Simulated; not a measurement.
# LiF (Griceite, Fm-3m) under biaxial strain in the (001) plane, part 2 of 3

Wanted: the shifts of the zone-centre modes of LiF (Griceite, Fm-3m) with strain.

DFT LDA, scalar-relativistic, plane waves, PAW; PAW set soft_1.

So far. Step 4 (Tight relaxation): The forces vanish by symmetry and the pressure is -0.004 GPa, within the tolerances set. The cell now holds 7.46 Å³/atom.

## 5. Modes at rest

The modes at rest are the reference of the series, and the response to a field gives the dielectric tensor and the Born charges.

File input.yaml:

```yaml
crystal:
  lattice:
    - [0.0, 1.9536259226, 1.9536259226]
    - [1.9536259226, 0.0, 1.9536259226]
    - [1.9536259226, 1.9536259226, 0.0]
  atoms:
    - { symbol: Li, position: [0.0, 0.0, 0.0] }
    - { symbol: F, position: [0.5, 0.5, 0.5] }
kpoints:
  mp_grid: { grid: [12, 12, 12] }
hamiltonian:
  xc: lda
  pseudopotentials: { kind: paw, paw: { folder: soft_1 }, xc_functional: pbe }
scf:
  occupations: { method: fixed }
output:
  eigenvalues: true
phonons:
  method: dfpt
  dielectric: true
  rigid_motions: translations
```

Started as:

```
dft run input.yaml --threads 4 --pin off --max-ram 10240MiB --backend cpu --events-out ev --progress --plain --runs-dir out
```

Numbers of over 12 decimals in the logs are rounded to 6 here.

The program printed:

```text
[...]
Crystal: 2 atoms, lattice volume = 14.913 Å³
Basis set: ecut = 420 eV, 283 PW (Γ), exchange–correlation on 40×40×40 points (8 copies of the dense FFT grid, shifted against one another)
Bands: 9, of which v1, the nominal top of the filled ones, is band 5 counted from 1 (4 counted from 0)
Symmetry: 48 space group operations
k-points: 163 of 1728 (irreducible under 8 space group operations, time reversal used)
[...]
SCF iter   1: F=—  HF=-998.681856 eV  |F-HF|=—  |Δ(HF+E_count)|=         —  Δρ=6.36e-2  dr2=3.29e-1  ethr=3.10e-3  ⟨swp⟩=3.9  Hψ=7991  notcnv=0  defer=308
[...]
SCF iter   7: F=-998.702734 eV  HF=-998.702734 eV  |F-HF|=4.75e-11  |Δ(HF+E_count)|=  8.64e-10  Δρ=8.02e-7  dr2=7.51e-11  ethr=1.00e-12  ⟨swp⟩=4.5  Hψ=8067  notcnv=0
SCF 1 converged in 7 iterations: F = -998.702734 eV  dr2 = 7.51e-11
[...]
NSCF: frozen V_eff on 1 k-points
DFPT response loops at Γ: preconditioner auto → none (the input reference at scf.mixing.eps_inf says where Resta's filter doesn't serve); β = 0.50; Broyden in place of MSR1
SCF converged after 7 iterations
Free energy (F): -998.702734 eV
[...]
Internal energy: -998.702734 eV  (E = F + TS)
E sigma→0 (E₀):  -998.702734 eV
Fermi energy:    1.321645 eV
[...]
--- Band table (eV; the first three rows and the last of 163) ---
[...]
--- Phonons (Γ-DFPT): 2 representative perturbations + reference, on 163 of 1728 k-points (Σ response iterations 7) ---
  k mesh reduced under 8 symmetry operations, with k and −k counted as one. Each operation leaves every solved perturbation unchanged. A smaller set is not considered because the run solves the response to a homogeneous field
  ASR residual: 1.034e-4 → 0.000e0 eV/Å²; symmetrization residual: 2.615e-7 eV/Å²
  ASR residual per site (eV/Å²): 1.03e-4 1.26e-5
  Γ frequencies (cm⁻¹): 0.00 0.00 0.00 339.07 339.07 339.07
  ε∞ (high-frequency dielectric tensor):
        2.118122    -0.000000    -0.000000
       -0.000000     2.118122    -0.000000
        0.000000     0.000000     2.118122
  ε⁰ (static dielectric tensor: ions relaxed, cell fixed):
        8.226631     0.000000    -0.000000
        0.000000     8.226631    -0.000000
       -0.000000     0.000000     8.226631
  ε⁰ − ε∞ (ionic part):
        6.108509     0.000000    -0.000000
        0.000000     6.108509     0.000000
       -0.000000     0.000000     6.108509
  softest optical mode at Γ: 339.07 cm⁻¹; the repairs (sum rule, projections) moved no ω² at Γ by more than (2.03 cm⁻¹)²
  Born effective charges Z* (e; rows j = field, columns β = displacement):
    site 0:
         1.04014    0.00000    0.00000
        -0.00000    1.04014    0.00000
         0.00000    0.00000    1.04014
    site 1:
        -1.04014   -0.00000    0.00000
         0.00000   -1.04014   -0.00000
         0.00000   -0.00000   -1.04014
  Z* charge neutrality: 1.930e-6 e pre-enforcement
  k-mesh period / interband length: 33.2 Å / 0.79 Å = 42.03 at k = (0.0000, 0.0000, -0.5000), direct gap 11.140 eV — 14 or more, which is no proof of convergence
  optical modes at Γ without the LO–TO term, one row a degenerate level:
      ω (cm⁻¹)  modes    IR ((D/Å)²/amu)
        339.07      3            14.7310
  optical modes at Γ + LO–TO along q̂ = [1.0000, 0.0000, 0.0000]:
      ω (cm⁻¹)  modes    IR ((D/Å)²/amu)
        339.07      2             9.8207
        668.23      1             4.9103
  optical modes at Γ + LO–TO along q̂ = [0.0000, 1.0000, 0.0000]:
      ω (cm⁻¹)  modes    IR ((D/Å)²/amu)
        339.07      2             9.8207
        668.23      1             4.9103
  optical modes at Γ + LO–TO along q̂ = [0.0000, 0.0000, 1.0000]:
      ω (cm⁻¹)  modes    IR ((D/Å)²/amu)
        339.07      2             9.8207
        668.23      1             4.9103
```

Wall time 6.2 s (4 threads of Arm Neoverse N1, shared host); peak memory 0.33 GiB.

In the SCF lines HF is the Harris–Foulkes energy and dr2 the Hartree energy of the density residual, in eV; the loop may stop once dr2 is under the threshold and the program's other checks hold. Hψ counts applications of the Hamiltonian.

This step gave:

```yaml
sum_rule_residual_before_enforcement: 1.03e-4 eV/Å²
miss_of_the_charge_sum_rule: 1.93e-6 e
point_group: m-3m
highest_optical_mode_at_the_zone_centre_no_lo_to_term: 339.1 cm⁻¹
lowest_optical_zone_centre_mode: 339.1 cm⁻¹
mean_high_frequency_dielectric_constant: 2.118
largest_born_charge_third_of_the_trace: 1.040 e
mean_static_dielectric_constant: 8.227
top_of_the_zone_centre_spectrum_with_the_field: 668.2 cm⁻¹
```

Without the LO-TO term. Patterns of degenerate modes are one choice out of their space. Modes at Γ, with each element's share of the kinetic energy:

| mode | frequency (cm⁻¹) | symmetry | Li % | F % |
| --- | --- | --- | --- | --- |
| 1 | 0.0 | acoustic | 27 | 73 |
| 2 | 0.0 | acoustic | 27 | 73 |
| 3 | 0.0 | acoustic | 27 | 73 |
| 4 | 339.1 | T1u | 73 | 27 |
| 5 | 339.1 | T1u | 73 | 27 |
| 6 | 339.1 | T1u | 73 | 27 |

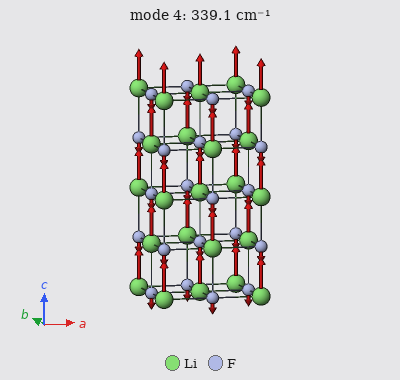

Displacement patterns of mode 4 at Γ; arrows are exaggerated. 1×1×2 conventional cells are drawn. Some periodic images of atoms are drawn too.

Optical modes at the zone centre, without and with the macroscopic field of the longitudinal modes; each column is sorted by frequency, so a row need not hold one and the same mode. Modes with and without the field, by row:

| rank among optical modes | no field (cm⁻¹) | q along (1, 0, 0) (cm⁻¹) |
| --- | --- | --- |
| 1 | 339.1 | 339.1 |
| 2 | 339.1 | 339.1 |
| 3 | 339.1 | 668.2 |

Born charge (rows field, columns displacement) (e), principal values of the symmetric part by kind of site:

| atom | atoms with these values | low | middle | high | mean |
| --- | --- | --- | --- | --- | --- |
| Li1 | 1 | 1.04 | 1.04 | 1.04 | 1.04 |
| F2 | 1 | -1.04 | -1.04 | -1.04 | -1.04 |

In full for F2:

```
-1.04  0.00  0.00
 0.00 -1.04  0.00
 0.00  0.00 -1.04
```

High-frequency dielectric tensor:

```
2.12 0.00 0.00
0.00 2.12 0.00
0.00 0.00 2.12
```

Static dielectric tensor (ions relaxed, fixed cell):

```
8.23 0.00 0.00
0.00 8.23 0.00
0.00 0.00 8.23
```

Transverse modes. Lines of the infrared spectrum (strongest = 100):

| position (cm⁻¹) | label | relative intensity |
| --- | --- | --- |
| 339 | T1u | 100 |

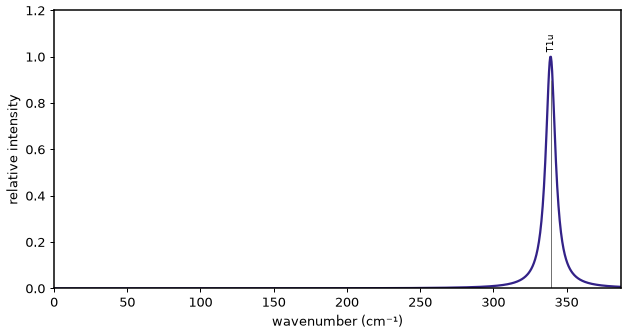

The infrared spectrum, broadened with Lorentzians of width 8 cm⁻¹; bars mark the lines.

Before it was imposed, the acoustic sum rule was missed by 1.0e-4 eV/Å² and the charge sum rule by 1.9e-6 e. Small misses are needed for a sound result but don't prove that mesh and cutoff are converged. The lowest optical mode is real, 339 cm⁻¹.

## 6. Relaxation of a member: biaxial strain of +4 % in the (001) plane

The cell takes a biaxial strain of +4 % in the (001) plane. The strained lengths are held, while the rest of the cell and the atoms relax.

input.yaml, the sections that differ from step 5:

```yaml
crystal:
  lattice:
    - [0.0, 2.0317709594, 1.918860509]
    - [2.0317709594, 0.0, 1.918860509]
    - [2.0317709594, 2.0317709594, 0.0]
  atoms:
    - { symbol: Li, position: [0.0, 0.0, 0.0] }
    - { symbol: F, position: [0.5, 0.5, 0.5] }
  conventional_axes: [[-1, 1, 1], [1, -1, 1], [1, 1, -1]]
output:
  forces: true
  stress: true
  eigenvalues: true
relax:
  adjacent_minimum: "off"
  f_tol: 0.001
  max_steps: 60
  cell: { stress_tol: 0.01, fix: [a, b, gamma] }
# kpoints, hamiltonian, scf: as in step 5
# phonons: removed
```

The program printed:

```text
[...]
Crystal: 2 atoms, lattice volume = 15.842 Å³
Basis set: ecut = 420 eV, 323 PW (Γ)
Bands: 9, of which v1, the nominal top of the filled ones, is band 5 counted from 1 (4 counted from 0)
Symmetry: 16 space group operations
[...]
k-points: 163 of 1728
[...]
P = ⅓ Tr σ = -3.6456 GPa (-36.456 kbar)
--- Band table (eV; the first three rows and the last of 163) ---
[...]
--- Relaxed structure (5 steps of the walk, 5 accepted, 2 SCFs on fresh bases) ---
[...]
cell:  # Å, volume = 15.7563 Å³
    - [0.0, 2.0317709594, 1.908427]
    - [2.0317709594, 0, 1.908427]
    - [2.0317709594, 2.0317709594, 0]
  atoms:
    - { symbol: Li, position: [0, 0, 0] }
    - { symbol: F, position: [0.500000, 0.500000, 0.500000] }
[key lines of the parts left out:]
SCF converged after 5 iterations
Free energy (F): -998.680295 eV
Fermi energy:    0.890273 eV
```

Run time: 5.4 s. Hardware: 4 threads; peak memory 0.29 GiB.

The steps of the relaxation:

| step | energy less that of the first step (eV) | largest force component (eV/Å) | pressure (GPa) | volume (Å³) |
| --- | --- | --- | --- | --- |
| 1 | 0.0000 | 0.0000 | -4.13 | 15.84 |
| 2 | -0.0002 | 0.0000 | -4.03 | 15.83 |
| 3 | -0.0006 | 0.0000 | -3.63 | 15.76 |
| 4 | -0.0006 | 0.0000 | -3.64 | 15.76 |
| 5* | -0.0003 | 0.0000 | -3.68 | 15.76 |
| 6 | -0.0003 | 0.0000 | -3.64 | 15.76 |
| 7* | -0.0003 | 0.0000 | -3.65 | 15.76 |

Relaxation steps marked * repeat the geometry before them on a plane-wave basis chosen anew for their cell, so energy and pressure can jump there.

The run keeps the 16 symmetry operations that it works with, so distortions that break them were not tested.

| conventional cell, symmetrised | before | after | change |
| --- | --- | --- | --- |
| a (Å) | 2.873 | 2.873 | -0.0 % |
| b (Å) | 2.873 | 2.873 | -0.0 % |
| c (Å) | 3.838 | 3.817 | -0.5 % |
| volume (Å³/atom) | 7.92 | 7.88 | -0.5 % |

Final coordinates:

```xyz
2
Lattice="0.0000 2.0318 1.9084 2.0318 0.0000 1.9084 2.0318 2.0318 0.0000" Properties=species:S:1:pos:R:3 pbc="T T T"
Li    0.0000    0.0000    0.0000
F     2.0318    2.0318    1.9084
```

Numbers from this step:

```
pressure          : -3.646 GPa
gap on the k-mesh : 9.099 eV
volume per atom   : 7.878 Å³
```

The forces vanish by symmetry.

The cell shrank by 0.5 % in volume.

## 7. Zone-centre modes of the member: biaxial strain of +4 % in the (001) plane

The zone-centre modes follow for biaxial strain of +4 % in the (001) plane, with the response to a field.

input.yaml, the sections that differ from step 6:

```yaml
crystal:
  lattice:
    - [0.0, 2.0317709594, 1.9084269028]
    - [2.0317709594, 0.0, 1.9084269028]
    - [2.0317709594, 2.0317709594, 0.0]
  atoms:
    - { symbol: Li, position: [0.0, 0.0, 0.0] }
    - { symbol: F, position: [0.5, 0.5, 0.5] }
output:
  eigenvalues: true
phonons:
  method: dfpt
  dielectric: true
  rigid_motions: translations
# kpoints, hamiltonian, scf: as in step 6
# relax: removed
```

The program printed:

```text
[...]
Crystal: 2 atoms, lattice volume = 15.756 Å³
Basis set: ecut = 420 eV, 315 PW (Γ), exchange–correlation on 40×40×40 points (8 copies of the dense FFT grid, shifted against one another)
Bands: 9, of which v1, the nominal top of the filled ones, is band 5 counted from 1 (4 counted from 0)
Symmetry: 16 space group operations
k-points: 476 of 1728 (irreducible under 2 space group operations, time reversal used)
[...]
SCF iter   1: F=—  HF=-998.664795 eV  |F-HF|=—  |Δ(HF+E_count)|=         —  Δρ=6.34e-2  dr2=3.55e-1  ethr=3.10e-3  ⟨swp⟩=3.9  Hψ=23122  notcnv=0  defer=910
[...]
SCF iter   7: F=-998.680296 eV  HF=-998.680296 eV  |F-HF|=2.33e-11  |Δ(HF+E_count)|=  3.37e-10  Δρ=7.55e-7  dr2=6.96e-11  ethr=1.00e-12  ⟨swp⟩=4.8  Hψ=23449  notcnv=0
SCF 1 converged in 7 iterations: F = -998.680296 eV  dr2 = 6.96e-11
[...]
SCF converged after 7 iterations
Free energy (F): -998.680296 eV
[...]
Internal energy: -998.680296 eV  (E = F + TS)
E sigma→0 (E₀):  -998.680296 eV
Fermi energy:    0.890262 eV
[...]
--- Band table (eV; the first three rows and the last of 476) ---
[...]
ASR residual: 8.036e-5 → 0.000e0 eV/Å²; symmetrization residual: 2.395e-7 eV/Å²
  ASR residual per site (eV/Å²): 7.15e-5 8.04e-5
  Γ frequencies (cm⁻¹): 0.00 0.00 0.00 215.89 215.89 424.98
  ε∞ (high-frequency dielectric tensor):
        2.112245    -0.000000    -0.000000
       -0.000000     2.112245     0.000000
       -0.000000    -0.000000     2.076269
  ε⁰ (static dielectric tensor: ions relaxed, cell fixed):
       16.522807    -0.000000     0.000000
       -0.000000    16.522807    -0.000000
        0.000000    -0.000000     5.793595
  ε⁰ − ε∞ (ionic part):
       14.410563    -0.000000     0.000000
       -0.000000    14.410563    -0.000000
        0.000000    -0.000000     3.717327
[...]
Born effective charges Z* (e; rows j = field, columns β = displacement):
    site 0:
         1.04557    0.00000   -0.00000
        -0.00000    1.04557   -0.00000
         0.00000    0.00000    1.04535
    site 1:
        -1.04557    0.00000    0.00000
         0.00000   -1.04557    0.00000
        -0.00000    0.00000   -1.04535
  Z* charge neutrality: 3.553e-6 e pre-enforcement
[...]
optical modes at Γ without the LO–TO term, one row a degenerate level:
      ω (cm⁻¹)  modes    IR ((D/Å)²/amu)
        215.89      2             9.9235
        424.98      1             4.9597
  optical modes at Γ + LO–TO along q̂ = [1.0000, 0.0000, 0.0000]:
      ω (cm⁻¹)  modes    IR ((D/Å)²/amu)
        215.89      1             4.9618
        424.98      1             4.9597
        603.81      1             4.9618
  optical modes at Γ + LO–TO along q̂ = [0.0000, 1.0000, 0.0000]:
      ω (cm⁻¹)  modes    IR ((D/Å)²/amu)
        215.89      1             4.9618
        424.98      1             4.9597
        603.81      1             4.9618
  optical modes at Γ + LO–TO along q̂ = [0.0000, 0.0000, 1.0000]:
      ω (cm⁻¹)  modes    IR ((D/Å)²/amu)
        215.89      2             9.9235
        709.90      1             4.9597
```

The job ended after 17 s (4 threads; peak memory 0.47 GiB; 61 s of CPU time).

Numbers from this step:

* sum-rule residual before enforcement: 8.04e-5 eV/Å²
* miss of the charge sum rule: 3.55e-6 e
* point group: 4/mmm
* highest optical mode at the zone centre (no LO-TO term): 425.0 cm⁻¹
* lowest optical zone-centre mode: 215.9 cm⁻¹
* mean high-frequency dielectric constant: 2.100
* largest Born charge (third of the trace): 1.046 e
* mean static dielectric constant: 12.95
* top of the zone-centre spectrum with the field: 709.9 cm⁻¹

Without the LO-TO term. Patterns of degenerate modes are one choice out of their space. Modes at Γ, with each element's share of the kinetic energy:

| mode | frequency (cm⁻¹) | symmetry | Li % | F % |
| --- | --- | --- | --- | --- |
| 1 | 0.0 | acoustic | 27 | 73 |
| 2 | 0.0 | acoustic | 27 | 73 |
| 3 | 0.0 | acoustic | 27 | 73 |
| 4 | 215.9 | Eu | 73 | 27 |
| 5 | 215.9 | Eu | 73 | 27 |
| 6 | 425.0 | A2u | 73 | 27 |

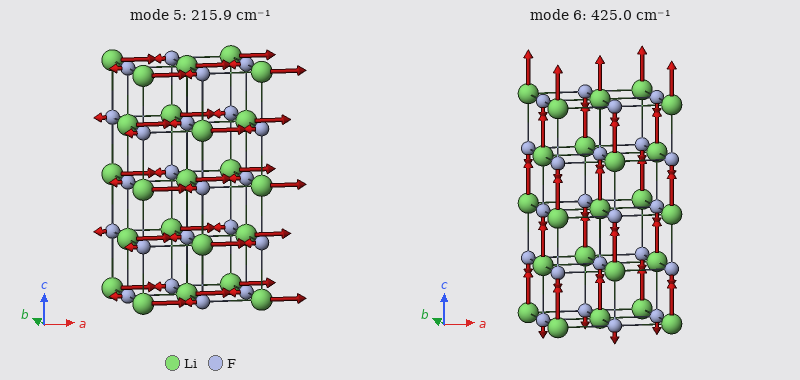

Displacement patterns of modes 5 and 6 at Γ; arrows are exaggerated. 1×1×2 conventional cells are drawn. Some periodic images of atoms are drawn too.

Transverse modes. Infrared lines, with heights relative to the strongest:

| position (cm⁻¹) | label | relative intensity |
| --- | --- | --- |
| 216 | Eu | 100 |
| 425 | A2u | 50 |

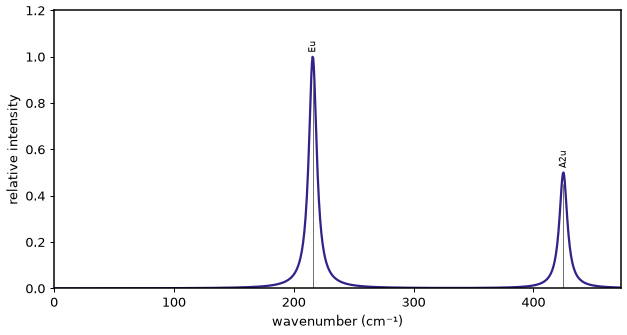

The infrared spectrum, broadened with Lorentzians of width 8 cm⁻¹; bars mark the lines.

Without the LO-TO term the lowest optical mode is real, 216 cm⁻¹, and the highest lies at 425.0 cm⁻¹.

Between step 5 and this run (strain 4 %) the value for the highest optical mode at the zone centre (no LO-TO term) moves from 339 cm⁻¹ to 425 cm⁻¹ (+25 %).

## 8. A member of the series: biaxial strain of -4 % in the (001) plane

The cell takes a biaxial strain of -4 % in the (001) plane. The strained lengths are held, while the rest of the cell and the atoms relax.

input.yaml, the sections that differ from step 7:

```yaml
crystal:
  lattice:
    - [0.0, 1.8754808857, 1.9946704261]
    - [1.8754808857, 0.0, 1.9946704261]
    - [1.8754808857, 1.8754808857, 0.0]
  atoms:
    - { symbol: Li, position: [0.0, 0.0, 0.0] }
    - { symbol: F, position: [0.5, 0.5, 0.5] }
  conventional_axes: [[-1, 1, 1], [1, -1, 1], [1, 1, -1]]
output:
  forces: true
  stress: true
  eigenvalues: true
relax:
  adjacent_minimum: "off"
  f_tol: 0.001
  max_steps: 60
  cell: { stress_tol: 0.01, fix: [a, b, gamma] }
# kpoints, hamiltonian, scf: as in step 7
# phonons: removed
```

The program printed:

```text
[...]
Crystal: 2 atoms, lattice volume = 14.032 Å³
Basis set: ecut = 420 eV, 267 PW (Γ)
Bands: 9, of which v1, the nominal top of the filled ones, is band 5 counted from 1 (4 counted from 0)
Symmetry: 16 space group operations
[...]
k-points: 163 of 1728
[...]
P = ⅓ Tr σ = 6.1282 GPa (61.282 kbar)
--- Band table (eV; the first three rows and the last of 163) ---
[...]
--- Relaxed structure (6 steps of the walk, 6 accepted, 3 SCFs on fresh bases) ---
[...]
cell:  # Å, volume = 14.1405 Å³
    - [0.0, 1.8754808857, 2.010055]
    - [1.8754808857, 0, 2.010055]
    - [1.8754808857, 1.8754808857, 0]
  atoms:
    - { symbol: Li, position: [0, 0, 0] }
    - { symbol: F, position: [0.5, 0.5, 0.5] }
[key lines of the parts left out:]
SCF converged after 6 iterations
Free energy (F): -998.671605 eV
Fermi energy:    1.895861 eV
```

Run time: 6.7 s. Hardware: 4 threads; peak memory 0.28 GiB.

Step by step:

| step | energy less that of the first step (eV) | largest force component (eV/Å) | pressure (GPa) | volume (Å³) |
| --- | --- | --- | --- | --- |
| 1 | 0.0000 | 0.0000 | 6.80 | 14.03 |
| 2 | 0.0000 | 0.0000 | 6.67 | 14.05 |
| 3 | 0.0001 | 0.0000 | 6.16 | 14.13 |
| 4 | 0.0001 | 0.0000 | 6.14 | 14.13 |
| 5* | -0.0004 | 0.0000 | 6.20 | 14.13 |
| 6 | -0.0004 | 0.0000 | 6.13 | 14.14 |
| 7* | -0.0004 | 0.0000 | 6.14 | 14.14 |
| 8 | -0.0004 | 0.0000 | 6.13 | 14.14 |
| 9* | -0.0004 | 0.0000 | 6.13 | 14.14 |

Relaxation steps marked * repeat the geometry before them on a plane-wave basis chosen anew for their cell, so energy and pressure can jump there.

Forces are held to the 16 operations that the run works with; a distortion that breaks them can't arise in this run.

| conventional cell, symmetrised | before | after | change |
| --- | --- | --- | --- |
| a (Å) | 2.652 | 2.652 | +0.0 % |
| b (Å) | 2.652 | 2.652 | +0.0 % |
| c (Å) | 3.989 | 4.020 | +0.8 % |
| volume (Å³/atom) | 7.02 | 7.07 | +0.8 % |

Final coordinates:

```xyz
2
Lattice="0.0000 1.8755 2.0101 1.8755 0.0000 2.0101 1.8755 1.8755 0.0000" Properties=species:S:1:pos:R:3 pbc="T T T"
Li    0.0000    0.0000    0.0000
F     1.8755    1.8755    2.0101
```

Numbers from this step:

| Item | Value |
| --- | --- |
| pressure | 6.128 GPa |
| gap on the k-mesh | 10.13 eV |
| volume per atom | 7.070 Å³ |

The forces vanish by symmetry.

[end of part 2 of 3]

[Logs are printed without paths, hosts, clocks, repeated set-up lines and the standing remarks that a program may print on its own settings, such as how far it seeks lower states.]

[Hosts, paths, dates, database ids (printed as entryN), source tags and the programs' standing remarks are cut or masked in the printed files.]
